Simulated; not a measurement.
Al₂O₃

```yaml
crystal:
  lattice:
    - [-2.42440, 4.19918, 0.00000]
    - [4.84879, 0.00000, 0.00000]
    - [0.00000, 0.00000, -13.57050]
  atoms:
    - { symbol: Al, position: [0.33333, 0.66667, 0.66667] }
    - { symbol: Al, position: [0.66667, 0.33333, 0.33333] }
    - { symbol: Al, position: [0.00000, 0.00000, 0.00000] }
    - { symbol: Al, position: [0.66667, 0.33333, 0.83333] }
    - { symbol: Al, position: [0.00000, 0.00000, 0.50000] }
    - { symbol: Al, position: [0.33333, 0.66667, 0.16667] }
    - { symbol: Al, position: [0.33333, 0.66667, 0.97359] }
    - { symbol: Al, position: [0.66667, 0.33333, 0.64026] }
    - { symbol: Al, position: [0.00000, 0.00000, 0.30693] }
    - { symbol: Al, position: [0.00000, 0.00000, 0.69307] }
    - { symbol: Al, position: [0.33333, 0.66667, 0.35974] }
    - { symbol: Al, position: [0.66667, 0.33333, 0.02641] }
    - { symbol: O, position: [0.35436, 0.32148, 0.92523] }
    - { symbol: O, position: [0.68770, 0.98815, 0.59189] }
    - { symbol: O, position: [0.02103, 0.65481, 0.25856] }
    - { symbol: O, position: [0.65481, 0.63378, 0.74144] }
    - { symbol: O, position: [0.98815, 0.30045, 0.40811] }
    - { symbol: O, position: [0.32148, 0.96712, 0.07477] }
    - { symbol: O, position: [0.36622, 0.02103, 0.74144] }
    - { symbol: O, position: [0.69955, 0.68770, 0.40811] }
    - { symbol: O, position: [0.03288, 0.35436, 0.07477] }
    - { symbol: O, position: [0.96712, 0.64564, 0.92523] }
    - { symbol: O, position: [0.30045, 0.31230, 0.59189] }
    - { symbol: O, position: [0.63378, 0.97897, 0.25856] }
    - { symbol: O, position: [0.67852, 0.03288, 0.92523] }
    - { symbol: O, position: [0.01185, 0.69955, 0.59189] }
    - { symbol: O, position: [0.34519, 0.36622, 0.25856] }
    - { symbol: O, position: [0.97897, 0.34519, 0.74144] }
    - { symbol: O, position: [0.31230, 0.01185, 0.40811] }
    - { symbol: O, position: [0.64564, 0.67852, 0.07477] }
```

Space group R-3; a structure from a database of computed crystals, not necessarily the ambient phase; PAW files of the earlier set (soft_1).

Theory: DFT PBE, scalar-relativistic, plane waves, PAW.

In a PAW calculation such maps are meaningful between the atoms, not at the nuclei.

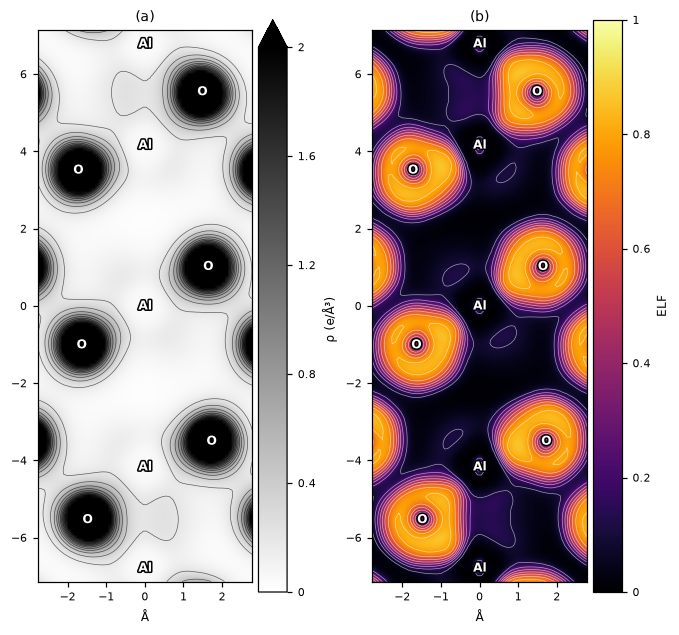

Figure 1. (a) valence pseudo-density; (b) ELF on the (100) plane of the conventional cell.

Q: Read the bonding off the picture.

A:
- The section cuts through Al and O sites.
- Al–O (1.85 Å): the density is about 0.67 e/Å³ at the midpoint; the ELF peaks at about 0.85 in the valence shell of O, 0.7 Å from its nucleus, and is about 0.80 at the midpoint.
- Al–O (1.93 Å): the density is about 0.56 e/Å³ at the midpoint; the ELF peaks at about 0.85 in the valence shell of O, 0.7 Å from its nucleus, and is about 0.80 at the midpoint.
- Al–O (2.02 Å): the density is about 0.47 e/Å³ at the midpoint; the ELF peaks at about 0.85 in the valence shell of O, 0.7 Å from its nucleus, and is about 0.70 at the midpoint.
- Between the atoms the lowest density in this plane is 0.02 e/Å³.

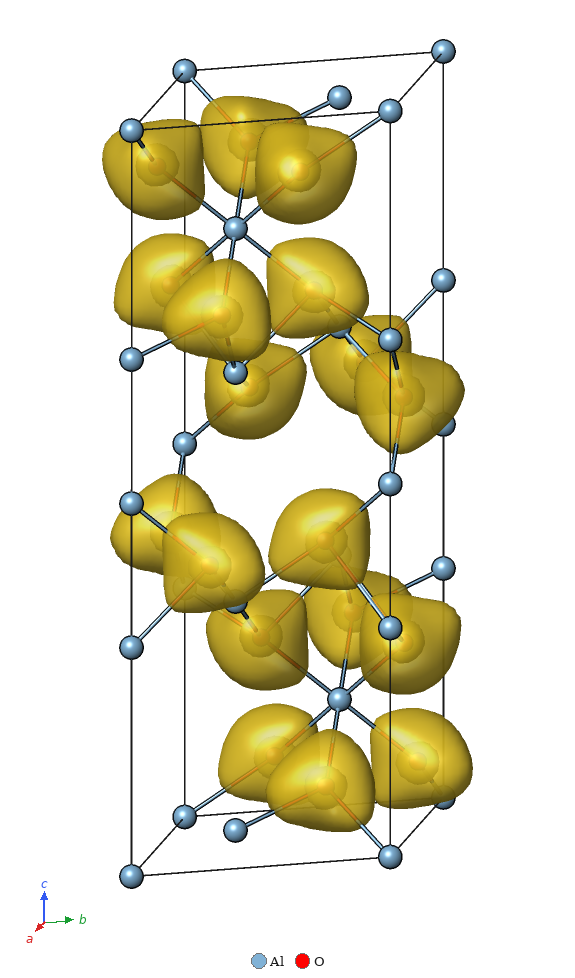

Figure 2. Isosurface of the ELF at 0.7 (yellow), seen slightly off an axis. Core shells and regions of very low density are left out. Sticks mark near contacts.

Q: Identify the bonds, lone pairs and shells in this picture.

A: The surface consists of 18 regions on O in which the atom's valence shell and bonds are merged, counted in one cell of 30 atoms. Regions shared between cells count once.

Q: Does the calculation make it a metal, or give it a gap?

A: It is gapped, with a Kohn–Sham gap of 5.7 eV on the k-point mesh, an upper bound to the gap of this method.

Run time: the PBE single point behind this (10 atoms in its input) took 14 s of wall time on 2 threads of Arm Neoverse N1, with a peak memory of 0.44 GiB. The command was `dft run input.yaml --threads 2 --pin off --max-ram 4096MiB --backend cpu --events-out ev --progress --plain --runs-dir out`. The host was shared, and the program was a development build.
